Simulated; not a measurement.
# Band gap of P (layers cut from the bulk crystal) from density functionals to GW, part 2 of 2

Wanted: a ladder of band gaps for P (layers cut from the bulk crystal), from density functionals to G0W0.

Density functionals, hybrids and G0W0, plane waves, PAW. Known limits of the many-body steps: finite bands, screening cutoff and k mesh; no spin-orbit coupling in G0W0; screening cutoff under 40 eV in some runs; crude mesh.

So far. Step 5 (PBE0 on the 4×6×1 mesh): Over mesh and listed points the gap is 2.098 eV, direct, at k = Γ. PBE0 against HSE06: 2.098 − 1.411 = +0.687 eV, with the same mesh, files and cutoff, and both edges at the same k points. The program's warnings for this run: xc potential rough in thin density. Step 6 (G0W0@PBE, 6×8×1 mesh, 651 empty bands, screening to 80 …): Over 10 of 20 irreducible mesh points the G0W0 gap is 1.513 eV, direct, at k = Γ. The PBE gap of this run on the mesh is 0.737 eV.

In doubt: masses and optical values from hybrid runs of this build are listed as unsure (step 7), which bears on the screening that GW takes from such a start.

**7. G0W0@HSE06, 6×8×1 mesh, 302 empty bands, screening to 48 eV**

This step: G0W0 on HSE06, plane waves, PAW.

input.yaml

```yaml
crystal:
  lattice:
    - [4.4396593299, 0.0, 0.0]
    - [0.0, 3.2973472277, 0.0]
    - [0.0, 0.0, 27.4]
  atoms:
    - { symbol: P, position: [0.4175149717, 0.3983795, 0.4612761587] }
    - { symbol: P, position: [0.0824850283, 0.8983795, 0.4612761587] }
    - { symbol: P, position: [0.9175149717, 0.8983795, 0.5387238413] }
    - { symbol: P, position: [0.5824850283, 0.3983795, 0.5387238413] }
  periodic: [true, true, false]
kpoints:
  mp_grid: { grid: [6, 8, 1] }
hamiltonian:
  xc: hse06
  pseudopotentials: { kind: paw, paw: { folder: "./paw" } }
scf:
  occupations: { method: fixed }
gw:
  n_empty_bands: 302
  ecut_chi: 48.0
  qp_bands: [v2, c2]
  qp_kpoints: band_edges
  screening: { model: contour_deformation }
```

Command:

```console
$ dft run input.yaml --threads 3 --pin off --max-ram 92160MiB --backend cuda --events-out ev --progress --plain --runs-dir out --devices 1 --max-vram 13GiB
```

Numbers of over 12 decimals in the logs are rounded to 6 here.

The program printed:

```text
GPUs: using 1 of 1 available (devices: 1).
[...]
GPU FFT provider: cuFFT
GPU libraries: cuBLAS 13.8.2, cuFFT 12.4.0, cuSOLVER 12.3.4
Crystal: 4 atoms, lattice volume = 401.111 Å³
Basis set: ecut = 420 eV, 7891 PW (Γ)
Bands: 14, of which v1, the nominal top of the filled ones, is band 10 counted from 1 (9 counted from 0)
Symmetry: 8 space group operations
[...]
k-points: 20 of 48
[...]
1    11     -3.7552    -7.3280    -2.9480   -10.7982  0.7733    -3.2245    -3.2332  root
     1    12     -2.0074    -8.4323    -3.7027   -12.7595  0.7519    -1.3674    -1.3829  root
[...]
19     9     -6.8083   -15.5801     1.7494   -13.7507  0.7433    -6.8886    -6.8883  root
    19    10     -6.8083   -15.5801     1.7494   -13.7507  0.7433    -6.8886    -6.8883  root
    19    11     -2.1621    -7.1625    -3.4710   -11.1862  0.7643    -1.5977    -1.6095  root
    19    12     -2.1621    -7.1625    -3.4710   -11.1862  0.7643    -1.5977    -1.6095  root
[key lines of the parts left out:]
Free energy (F): -3024.420702 eV
Fermi energy:    -5.348571 eV
```

It took 3.4 min on 1 × NVIDIA H100 80GB HBM3 (shared by 6 runs) with 3 threads of AMD EPYC 7R13 (Zen 3), shared host; peak memory 2.7 GiB.

Numbers from this step:

```
bands summed                                    : 312
plane waves in the screening matrix             : 309
G0W0 gap over the corrected points              : 1.964 eV
k of the valence top                            : 0, 0, 0
k of the conduction bottom                      : 0, 0, 0
starting gap on the mesh                        : 1.396 eV
Z at the valence top                            : 0.7611
Z at the conduction bottom                      : 0.7744
least direct G0W0 gap over the corrected points : 1.964 eV
```

Over 10 of 20 irreducible mesh points the G0W0 gap is 1.964 eV, direct, at k = Γ. The HSE06 gap of this run on the mesh is 1.396 eV. The two states that bound the G0W0 gap lie that far apart at the start, so the correction of the gap is 1.964 − 1.396 = +0.568 eV. G0W0@HSE06 against G0W0@PBE with 312 bands (a further run, in the table below): 1.964 − 1.400 = +0.564 eV, with the same mesh, files and cutoffs, and both edges at the same k points.

**8. Gap and time by level**

Each gap is the least one over the points named; times are wall times on shared hosts, not benchmarks. A G0W0 time includes the run's own self-consistent start. Runs with listed points see these and the mesh alone, so an edge that moves elsewhere is missed. Rows marked * are further runs, not shown as steps, whose inputs differ from the G0W0 step on the same start in the columns given; solver thresholds can differ too. Rows marked ? have an edge level that the program doubts.

```tsv
level	mesh	files, cutoff	bands summed, screening	points	gap (eV)	valence top	conduction bottom	least direct gap (eV)	time
PBE	4×6×1	soft_1 PAW, 420 eV	-	mesh and path	0.734	(0.000, 0.050, 0.000)	Γ	0.736	18 s
r2SCAN	6×8×1	soft_1 PAW, 500 eV	-	mesh and listed points	0.903	(0.000, 0.050, 0.000)	Γ	0.903	18 s
HSE06	4×6×1	soft_1 PAW, 420 eV	-	mesh and listed points	1.411	Γ	Γ	1.411	39 s
PBE0	4×6×1	soft_1 PAW, 420 eV	-	mesh and listed points	2.098	Γ	Γ	2.098	36 s
G0W0@PBE*?	6×8×1	soft_1 PAW, 420 eV	117, 24 eV	13 of 20 irreducible mesh points	1.431	Γ	(0.000, 0.125, 0.000)	1.440	30 s
G0W0@PBE*	6×8×1	soft_1 PAW, 420 eV	312, 48 eV	10 of 20 irreducible mesh points	1.400	Γ	Γ	1.400	36 s
G0W0@PBE	6×8×1	soft_1 PAW, 420 eV	661, 80 eV	10 of 20 irreducible mesh points	1.513	Γ	Γ	1.513	83 s
G0W0@PBE*?	6×8×1	soft_1 PAW, 420 eV	1207, 120 eV	10 of 20 irreducible mesh points	1.554	Γ	Γ	1.554	2.2 min
G0W0@PBE*	8×10×1	soft_1 PAW, 420 eV	312, 48 eV	14 of 30 irreducible mesh points	1.434	Γ	Γ	1.434	84 s
G0W0@PBE*	2×2×1	soft_1 PAW, 420 eV	312, 48 eV	all 4 irreducible mesh points	0.588	Γ	Γ	0.588	20 s
G0W0@HSE06	6×8×1	soft_1 PAW, 420 eV	312, 48 eV	10 of 20 irreducible mesh points	1.964	Γ	Γ	1.964	3.4 min
```

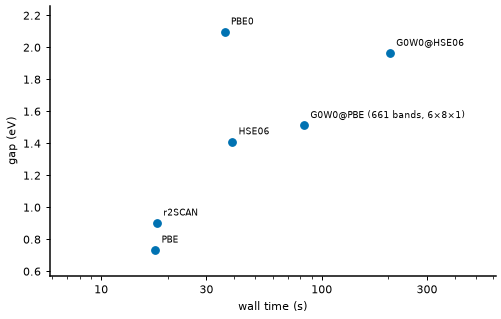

Gap against wall time for the runs shown as steps.

**9. Results**

- PBE, over mesh and path: 0.734 eV
- r2SCAN, over mesh and listed points: 0.903 eV
- HSE06, over mesh and listed points: 1.411 eV
- PBE0, over mesh and listed points: 2.098 eV
- G0W0@PBE (661 bands, 6×8×1), over 10 of 20 irreducible mesh points: 1.513 eV
- G0W0@HSE06, over 10 of 20 irreducible mesh points: 1.964 eV
- known limits: finite bands, screening cutoff and k mesh; no spin-orbit coupling in G0W0; screening cutoff under 40 eV in some runs; crude mesh

The rows run from 0.588 eV (G0W0@PBE (312 bands, 2×2×1)) to 2.098 eV (PBE0). They differ in mesh, plane-wave cutoff, bands and screening cutoff of G0W0 and the points over which the gap was sought as well as in level, so only pairs that share these are like for like. PBE0 against HSE06: 2.098 − 1.411 = +0.687 eV, with the same mesh, files and cutoff, and both edges at the same k points. G0W0@HSE06 against G0W0@PBE with 312 bands: 1.964 − 1.400 = +0.564 eV, with the same mesh, files and cutoffs, and both edges at the same k points. G0W0@PBE (661 bands, 6×8×1) moves the gap of its own start on the mesh by 1.513 − 0.737 = +0.776 eV, between the same two levels. Over mesh and path, PBE puts the valence top at k = (0.000, 0.050, 0.000), where no G0W0 correction was computed. The G0W0 gap over the whole zone is therefore not known from this run; at its settings it can only be equal to or under the 1.513 eV found, and no correction is carried over from another point. For the start itself the gap is 0.734 eV over mesh and path and 0.737 eV on the mesh of the G0W0 run, in runs that differ in mesh (4×6×1 and 6×8×1). G0W0@HSE06 moves the gap of its own start on the mesh by 1.964 − 1.396 = +0.568 eV, between the same two levels. Both edges that HSE06 shows over mesh and listed points lie at k points where levels were corrected. Levels at other points were not corrected, so a lower G0W0 gap elsewhere in the zone is not ruled out. For G0W0@PBE: from 117 bands and 24 eV to 1207 bands and 120 eV the gap moves by 1.554 − 1.431 = +0.123 eV (rung by rung 1.431, 1.400, 1.513, 1.554 eV); bands and screening cutoff rise together, so their parts are not told apart. The states that bound the gap change along the series, so no limit is drawn and it is not known. The other G0W0 rows are shown at one basis each (312 bands), so their distance from the limit is not known here. With the 8×10×1 mesh in place of the 6×8×1 mesh and all else as in the G0W0@PBE row with 312 bands, the gap differs by 1.434 − 1.400 = +0.034 eV, and that of the start by 0.738 − 0.737 = +0.001 eV. With the 2×2×1 mesh in place of the 6×8×1 mesh and all else as in the G0W0@PBE row with 312 bands, the gap differs by 0.588 − 1.400 = −0.812 eV, and that of the start by 0.701 − 0.737 = −0.036 eV. The G0W0 runs are scalar-relativistic. G0W0 is shown with one set of atomic data (soft_1 PAW), so the error from the files is not known here. A screening cutoff under 40 eV is crude: G0W0@PBE with 117 bands at 24 eV. The 2×2×1 mesh is crude for this cell: the images of its supercell lie only 7 Å apart.

[Paths, hosts, dates, memory and timing lines, banners, echoed tables and standing remarks are left out of the program output.]

[Logs are printed without paths, hosts, clocks, repeated set-up lines and the standing remarks that a program may print on its own settings, such as how far it seeks lower states.]

[Runs of the session that timed out or met a known fault of the program may be left out.]

[Cells called generated may have been cut or substituted from an entry of the Crystallography Open Database or the Materials Project.]

[Hosts, paths, dates, database ids (printed as entryN), source tags and the programs' standing remarks are cut or masked in the printed files.]
